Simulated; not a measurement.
# Bilayer P: surface electronic structure, part 3 of 3

Wanted: the bands by layer, the work function or ionisation potential, and valence spectra of bilayer P.

DFT, PBE, plane-wave PAW, default files, scalar-relativistic.

So far, work function, upper face (eV): step 3 (relaxation) 4.35; step 4 (layer-resolved bands, DOS and potential) 4.33.

### 5. Before relaxation

The unrelaxed cell shows how much of the result comes from relaxation.

File input.yaml:

```yaml
crystal:
  lattice:
    - [4.3793, 0.0, 0.0]
    - [0.0, 3.3164, 0.0]
    - [0.0, 0.0, 22.37276816]
  atoms:
    - { symbol: P, position: [0.41932, 0.5, 0.664771031] }
    - { symbol: P, position: [0.08068, 0.0, 0.664771031] }
    - { symbol: P, position: [0.91932, 0.0, 0.569531669] }
    - { symbol: P, position: [0.58068, 0.5, 0.569531669] }
    - { symbol: P, position: [0.41932, 0.0, 0.430468331] }
    - { symbol: P, position: [0.08068, 0.5, 0.430468331] }
    - { symbol: P, position: [0.91932, 0.5, 0.335228969] }
    - { symbol: P, position: [0.58068, 0.0, 0.335228969] }
kpoints:
  mp_grid: { grid: [6, 8, 1] }
scf:
  occupations: { method: fermi_dirac, width: 0.02 }
  n_extra_bands: 8
hamiltonian:
  xc: pbe
  pseudopotentials: { kind: paw }
output:
  forces: true
  write_potential: true
  volumetric_format: []
  efg: { contact_densities: true }
  dos:
    projected: true
    de: 0.05
    e_range: [-30, 12]
    method: { smearing: { sigma: 0.12, scheme: gaussian } }
  eigenstates:
    kpoints:
      - [0.5, 0.0, 0.0]
      - [0.45, 0.0, 0.0]
      - [0.4, 0.0, 0.0]
      - [0.35, 0.0, 0.0]
      - [0.3, 0.0, 0.0]
      - [0.25, 0.0, 0.0]
      # [... 40 more points ...]
      - [0.5, 0.07142857, 0.0]
      - [0.5, 0.03571429, 0.0]
    e_range: [-8.0, 6.0]
    unfold:
      supercell_matrix: [[1, 0, 0], [0, 1, 0], [0, 0, 1]]
      layers: { axis: 3, edges: [0.15644, 0.417614, 0.582386, 0.582832, 0.84356] }
```

Launch:

```console
> dft run input.yaml --threads 2 --pin off --max-ram 4096MiB --backend cpu --events-out ev --progress --plain --runs-dir out
```

Numbers of over 12 decimals in the logs are rounded to 6 here.

What it wrote:

```text
[...]
Crystal: 8 atoms, lattice volume = 324.931 Å³
Basis set: ecut = 420 eV, 6403 PW (Γ), exchange–correlation on 60×48×300 points (8 copies of the dense FFT grid, shifted against one another)
Bands: 28, of which v1, the nominal top of the filled ones, is band 20 counted from 1 (19 counted from 0)
Symmetry: 8 space group operations
[...]
k-points: 20 of 48
[...]
SCF iter   1: F=—  HF=-6045.289595 eV  |F-HF|=—  |Δ(HF+E_count)|=         —  Δρ=1.90e-3  dr2=9.80e-2  ethr=1.77e-3  ⟨swp⟩=10.6  Hψ=3970  notcnv=0  defer=1
[...]
SCF iter   7: F=-6045.279276 eV  HF=-6045.279276 eV  |F-HF|=7.85e-9  |Δ(HF+E_count)|=   7.16e-8  Δρ=2.73e-6  dr2=2.90e-8  ethr=2.50e-10  ⟨swp⟩=18.4  Hψ=5322  notcnv=0
SCF 1 converged in 7 iterations: F = -6045.279276 eV  dr2 = 2.90e-8
[...]
SCF converged after 7 iterations
Free energy (F): -6045.279276 eV
[...]
Internal energy: -6045.279260 eV  (E = F + TS)
E sigma→0 (E₀):  -6045.279268 eV
Entropy (-TS):   -0.000016 eV (-0.002 meV/atom)
Fermi energy:    1.260167 eV
[...]
--- Forces (eV/Å), atoms counted from 1 ---
  atom   1  P     -0.00244370    -0.00000000     0.10818530
  atom   2  P      0.00244370    -0.00000000     0.10818530
  atom   3  P      0.05509180     0.00000000    -0.03619139
  atom   4  P     -0.05509180     0.00000000    -0.03619139
  atom   5  P      0.05509180     0.00000000     0.03619139
  atom   6  P     -0.05509180     0.00000000     0.03619139
  atom   7  P     -0.00244370    -0.00000000    -0.10818530
  atom   8  P      0.00244370    -0.00000000    -0.10818530
  max |Σ_I F_I| component: 1.39e-16 eV/Å
[...]
atom   1  P  V_zz =    -8.066034   η = 0.0641   by run symmetry: allowed
            electrostatic potential = -1486.121143 V   contact ρ = 16026.373136 e/Å³
  atom   2  P  V_zz =    -8.066034   η = 0.0641   by run symmetry: allowed
            electrostatic potential = -1486.121143 V   contact ρ = 16026.373136 e/Å³
  atom   3  P  V_zz =    -7.605021   η = 0.0588   by run symmetry: allowed
            electrostatic potential = -1486.067603 V   contact ρ = 16026.552104 e/Å³
  atom   4  P  V_zz =    -7.605021   η = 0.0588   by run symmetry: allowed
            electrostatic potential = -1486.067603 V   contact ρ = 16026.552104 e/Å³
  atom   5  P  V_zz =    -7.605021   η = 0.0588   by run symmetry: allowed
            electrostatic potential = -1486.067603 V   contact ρ = 16026.552104 e/Å³
  atom   6  P  V_zz =    -7.605021   η = 0.0588   by run symmetry: allowed
            electrostatic potential = -1486.067603 V   contact ρ = 16026.552104 e/Å³
  atom   7  P  V_zz =    -8.066034   η = 0.0641   by run symmetry: allowed
            electrostatic potential = -1486.121143 V   contact ρ = 16026.373136 e/Å³
  atom   8  P  V_zz =    -8.066034   η = 0.0641   by run symmetry: allowed
            electrostatic potential = -1486.121143 V   contact ρ = 16026.373136 e/Å³
--- Band table (eV; the first three rows and the last of 20) ---
  k-point 0: bands = [... 16 lower, -1.0781, -0.9409, 0.3131, 1.1269, 1.3935, 1.9663, 2.0294, 2.2556, ... 4 higher]
  k-point 1: bands = [... 16 lower, -1.3616, -0.8424, 0.3428, 0.9579, 1.5584, 2.1068, 3.1755, 3.3345, ... 4 higher]
  k-point 2: bands = [... 16 lower, -1.2323, -0.7257, 0.0957, 0.2678, 1.7470, 1.8539, 2.2643, 2.7408, ... 4 higher]
  k-point 19: bands = [... 16 lower, -0.7292, -0.7292, -0.7292, -0.7292, 3.1451, 3.1451, 3.1451, 3.1451, ... 4 higher]
```

Elapsed: 19 s, on 2 threads of Arm Neoverse V1, shared host; peak memory 0.61 GiB.

This step gave:

* free energy: -6045.2793 eV
* Fermi energy: 1.260 eV
* gap by band count: 0.2666 eV
* share of occupied states in no projected shell: 0.0162 of the occupied states in the window
* DOS at the Fermi level: 0.1374 states/eV/cell
* work function, upper face: 4.390 eV
* work function, lower face: 4.390 eV

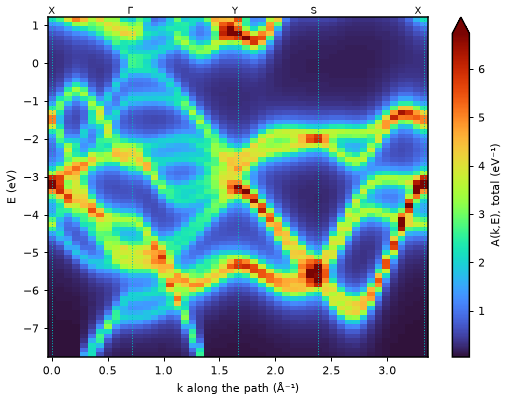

A(k,E), total over k along the path and E. Zero: Fermi level.

Peaks of A(k,E) at the labelled points: for each region the eleven nearest the zero at most, each over 6 % of that point's highest, and the highest may be left out; weight and spread sum the levels within three half widths or 0.3 eV, so near peaks share levels. Peaks of the spectral function, the first 40 of 59 rows:

| point | weight on | E (eV) | A (1/eV) | weight near the peak | rms spread of levels (eV) |
| --- | --- | --- | --- | --- | --- |
| X | total | -4.26 | 3.55 | 2 | 0 |
| X | total | -3.2 | 9.559 | 6 | 0.028 |
| X | total | -1.48 | 5.105 | 4 | 0.109 |
| X | top | -4.26 | 1.092 | 0.61 | 0 |
| X | top | -3.18 | 3.215 | 2.003 | 0.024 |
| X | top | -1.52 | 1.841 | 1.437 | 0.108 |
| X | middle | -4.26 | 1.362 | 0.779 | 0 |
| X | middle | -3.2 | 3.145 | 1.979 | 0.031 |
| X | middle | -1.42 | 1.469 | 1.115 | 0.107 |
| Γ | total | -6.7 | 1.922 | 2 | 0.278 |
| Γ | total | -6.16 | 2.092 | 2 | 0.278 |
| Γ | total | -5.26 | 3.888 | 4 | 0.212 |
| Γ | total | -5.02 | 3.803 | 4 | 0.212 |
| Γ | total | -4.14 | 3.451 | 2 | 0.046 |
| Γ | total | -2.36 | 4.234 | 4 | 0.19 |
| Γ | total | -0.94 | 1.968 | 1 | 0 |
| Γ | total | 0.1 | 2.749 | 2 | 0.133 |
| Γ | total | 0.76 | 4.125 | 3 | 0.124 |
| Γ | top | -6.7 | 0.621 | 0.66 | 0.278 |
| Γ | top | -6.16 | 0.7 | 0.66 | 0.278 |
| Γ | top | -5.26 | 1.216 | 1.287 | 0.211 |
| Γ | top | -5.02 | 1.268 | 1.287 | 0.211 |
| Γ | top | -4.14 | 1.16 | 0.677 | 0.046 |
| Γ | top | -2.4 | 1.274 | 1.208 | 0.19 |
| Γ | top | -0.94 | 0.641 | 0.328 | 0 |
| Γ | top | 0.1 | 0.891 | 0.645 | 0.133 |
| Γ | top | 0.76 | 1.318 | 0.983 | 0.128 |
| Γ | middle | -6.7 | 0.679 | 0.679 | 0.278 |
| Γ | middle | -6.16 | 0.689 | 0.679 | 0.278 |
| Γ | middle | -5.26 | 1.445 | 1.416 | 0.213 |
| Γ | middle | -4.16 | 1.122 | 0.639 | 0.046 |
| Γ | middle | -2.34 | 1.685 | 1.572 | 0.189 |
| Γ | middle | -0.94 | 0.684 | 0.343 | 0 |
| Γ | middle | 0.1 | 0.96 | 0.705 | 0.133 |
| Γ | middle | 0.76 | 1.477 | 1.025 | 0.115 |
| Y | total | -5.32 | 6.046 | 4 | 0.054 |
| Y | total | -3.3 | 6.956 | 6 | 0.246 |
| Y | total | -2.78 | 4.858 | 8 | 0.37 |
| Y | total | -2.46 | 4.412 | 4 | 0.176 |
| Y | total | 0.76 | 7.187 | 8 | 0.272 |

The planar mean, electrostatic potential oscillates, so the rows of the table below give means over windows of 2 Å about each position, cut where the curve ends. Its maxima inside the range that stand out by 2 % of the span (Å: eV): 8.5: -0.957, 11.2: 3.26, 13.9: -0.957. Its minima: 7.5: -16.1, 9.5: -16.0, 12.8: -16.0, 14.9: -16.1.

From the Fermi level. Planar mean, electrostatic potential against z; means over each step:

| z (Å) | planar mean, electrostatic potential (eV) |
| --- | --- |
| 0 | 4.39 |
| 2 | 4.39 |
| 4 | 4.38 |
| 6 | 2.13 |
| 8 | -8.29 |
| 10 | -7.40 |
| 12 | -4.93 |
| 14 | -7.89 |
| 16 | -0.960 |
| 18 | 4.37 |
| 20 | 4.39 |
| 22 | 4.39 |

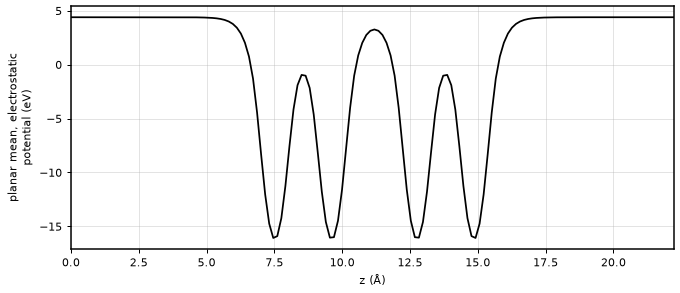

Planar mean, electrostatic potential against z.

Levels are drawn here with a half width of 0.2 eV, so heights of A(k,E) don't compare between steps with other widths.

The two runs compared:

| quantity | this run | base run | difference |
| --- | --- | --- | --- |
| work function, upper face (eV) | 4.3902 | 4.3308 | 0.0594 |
| work function, lower face (eV) | 4.3902 | 4.3308 | 0.0594 |
| DOS at the Fermi level (states/eV/cell) | 0.1374 | 0.2054 | -0.068 |

One result that differs is the work function, upper face, 4.39 eV against 4.33 eV.

### 6. Constant-energy maps

Analysers record intensity over the zone at fixed energy, so the same weights are taken on a square grid of wave vectors.

File input.yaml:

```yaml
crystal:
  lattice:
    - [4.3793, 0.0, 0.0]
    - [0.0, 3.3164, 0.0]
    - [0.0, 0.0, 22.37276816]
  atoms:
    - { symbol: P, position: [0.4193291259, 0.5, 0.6609755548] }
    - { symbol: P, position: [0.0806708741, 0.0, 0.6609755548] }
    - { symbol: P, position: [0.9199476442, 0.0, 0.5656110024] }
    - { symbol: P, position: [0.5800523558, 0.5, 0.5656110024] }
    - { symbol: P, position: [0.4199476442, 0.0, 0.4343889976] }
    - { symbol: P, position: [0.0800523558, 0.5, 0.4343889976] }
    - { symbol: P, position: [0.9193291259, 0.5, 0.3390244452] }
    - { symbol: P, position: [0.5806708741, 0.0, 0.3390244452] }
kpoints:
  mp_grid: { grid: [6, 8, 1] }
scf:
  occupations: { method: fermi_dirac, width: 0.02 }
  n_extra_bands: 8
hamiltonian:
  xc: pbe
  pseudopotentials: { kind: paw }
output:
  forces: true
  write_potential: true
  volumetric_format: []
  eigenstates:
    kpoints:
      - [0.18104, 0.3798098, 0.0]
      - [0.262936, 0.3798098, 0.0]
      - [0.344832, 0.3798098, 0.0]
      - [0.426728, 0.3798098, 0.0]
      - [-0.491376, 0.3798098, 0.0]
      - [-0.40948, 0.3798098, 0.0]
      # [... 113 more points ...]
      - [-0.081896, 0.0, 0.0]
      - [0.0, 0.0, 0.0]
    e_range: [-3.0, 1.5]
    unfold:
      supercell_matrix: [[1, 0, 0], [0, 1, 0], [0, 0, 1]]
      layers: { axis: 3, edges: [0.15644, 0.417614, 0.582386, 0.582832, 0.84356] }
```

What it wrote:

```text
[...]
Crystal: 8 atoms, lattice volume = 324.931 Å³
Basis set: ecut = 420 eV, 6403 PW (Γ), exchange–correlation on 60×48×300 points (8 copies of the dense FFT grid, shifted against one another)
Bands: 28, of which v1, the nominal top of the filled ones, is band 20 counted from 1 (19 counted from 0)
Symmetry: 8 space group operations
[...]
k-points: 20 of 48
[...]
SCF iter   1: F=—  HF=-6045.249878 eV  |F-HF|=—  |Δ(HF+E_count)|=         —  Δρ=1.77e-3  dr2=8.51e-2  ethr=1.77e-3  ⟨swp⟩=10.4  Hψ=3926  notcnv=0
[...]
SCF iter   7: F=-6045.241436 eV  HF=-6045.241436 eV  |F-HF|=3.80e-8  |Δ(HF+E_count)|=   1.12e-8  Δρ=4.07e-6  dr2=7.36e-8  ethr=2.50e-10  ⟨swp⟩=18.4  Hψ=5379  notcnv=0
SCF 1 converged in 7 iterations: F = -6045.241436 eV  dr2 = 7.36e-8
[...]
SCF converged after 7 iterations
Free energy (F): -6045.241436 eV
[...]
Internal energy: -6045.241404 eV  (E = F + TS)
E sigma→0 (E₀):  -6045.241420 eV
Entropy (-TS):   -0.000033 eV (-0.004 meV/atom)
Fermi energy:    1.328866 eV
[...]
--- Forces (eV/Å), atoms counted from 1 ---
  atom   1  P      0.00488963     0.00000000     0.11578228
  atom   2  P     -0.00488963     0.00000000     0.11578228
  atom   3  P      0.01057015     0.00000000     0.04453786
  atom   4  P     -0.01057015     0.00000000     0.04453786
  atom   5  P      0.01057015     0.00000000    -0.04453786
  atom   6  P     -0.01057015     0.00000000    -0.04453786
  atom   7  P      0.00488963     0.00000000    -0.11578228
  atom   8  P     -0.00488963     0.00000000    -0.11578228
  max |Σ_I F_I| component: 8.33e-17 eV/Å
--- Band table (eV; the first three rows and the last of 20) ---
  k-point 0: bands = [... 16 lower, -1.0469, -0.9489, 0.1960, 1.2115, 1.4467, 1.9761, 2.0316, 2.2853, ... 4 higher]
  k-point 1: bands = [... 16 lower, -1.3878, -0.8451, 0.2536, 1.0180, 1.6077, 2.1482, 3.1443, 3.3533, ... 4 higher]
  k-point 2: bands = [... 16 lower, -1.2549, -0.7131, 0.0423, 0.2695, 1.6403, 1.8530, 2.3267, 2.8288, ... 4 higher]
  k-point 19: bands = [... 16 lower, -0.7681, -0.7681, -0.7681, -0.7681, 3.1704, 3.1704, 3.1704, 3.1704, ... 4 higher]
```

Elapsed: 34 s, on 2 threads; peak memory 0.82 GiB.

Numbers from this step:

```
free energy               : -6045.2414 eV
Fermi energy              : 1.329 eV
gap by band count         : 0.2353 eV
work function, upper face : 4.331 eV
work function, lower face : 4.331 eV
```

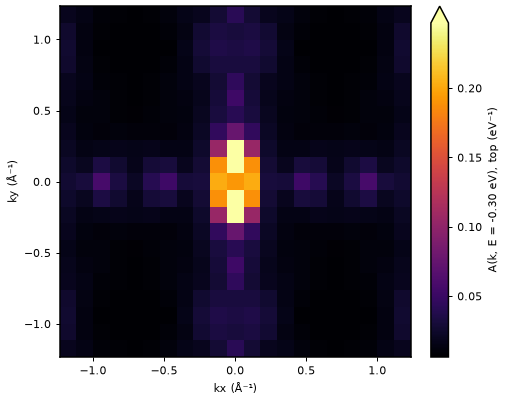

A(k, E = -0.30 eV), top over kx and ky. Zero: Fermi level; centre [0, 0, 0]; axes [1, 0, 0], [0, 1, 0].

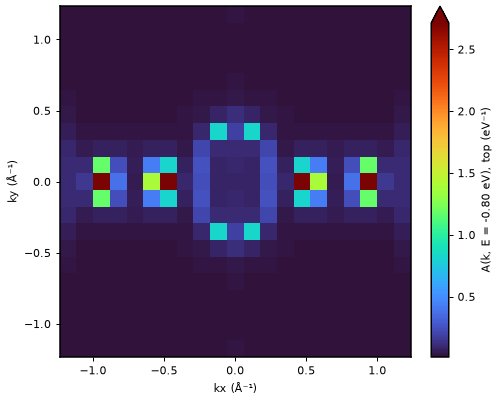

A(k, E = -0.80 eV), top over kx and ky. Zero: Fermi level; centre [0, 0, 0]; axes [1, 0, 0], [0, 1, 0].

Levels are drawn here with a half width of 0.05 eV, so heights of A(k,E) don't compare between steps with other widths.

In the map at -0.30 eV the intensity peaks 0.23 Å⁻¹ from the map's centre (the map runs past the first zone), and 0 % of the points pass 30 % of that peak; the grid step of 0.12 Å⁻¹ is coarse against sharp contours.

### 7. What came out

```yaml
work_function: 4.33 eV
```

The Fermi level of bilayer P lies 4.33 eV below the vacuum. At 21.2 eV the valence spectrum has its highest listed peaks within 10.8 eV at 1.9 eV (P 3p), 2.4 eV (P 3p), 4.0 eV (P 3p), 5.7 eV (P 3p) and 9.9 eV (P 3p). At 1486.7 eV the valence spectrum has its highest listed peaks within 17.2 eV at 1.9 eV (P 3p), 2.4 eV (P 3p), 4.0 eV (P 3p), 9.9 eV (P 3s) and 13.0 eV (P 3s). The shell named is the one with most of the intensity, cross sections included, not always the one with most states there. In the main run, from 1486.7 eV towards hard X-rays the P 3s share grows by 22 points, as its cross section falls more slowly with photon energy than those of the shells it gains on. With the starting positions, the work function moves from 4.33 to 4.39 eV. The in-plane lattice is the parent's, not this functional's own. Small or evenly spaced maxima in the DOS and spectra can be ripples of the k-mesh.

[Logs are printed without paths, hosts, clocks, repeated set-up lines and the standing remarks that a program may print on its own settings, such as how far it seeks lower states.]

[Hosts, paths, dates, database ids (printed as entryN), source tags and the programs' standing remarks are cut or masked in the printed files.]

[Maps of the electrostatic potential energy from the program leave out the sawtooth potential of an applied field or a dipole correction, so their vacuum need not be flat; work functions include it.]
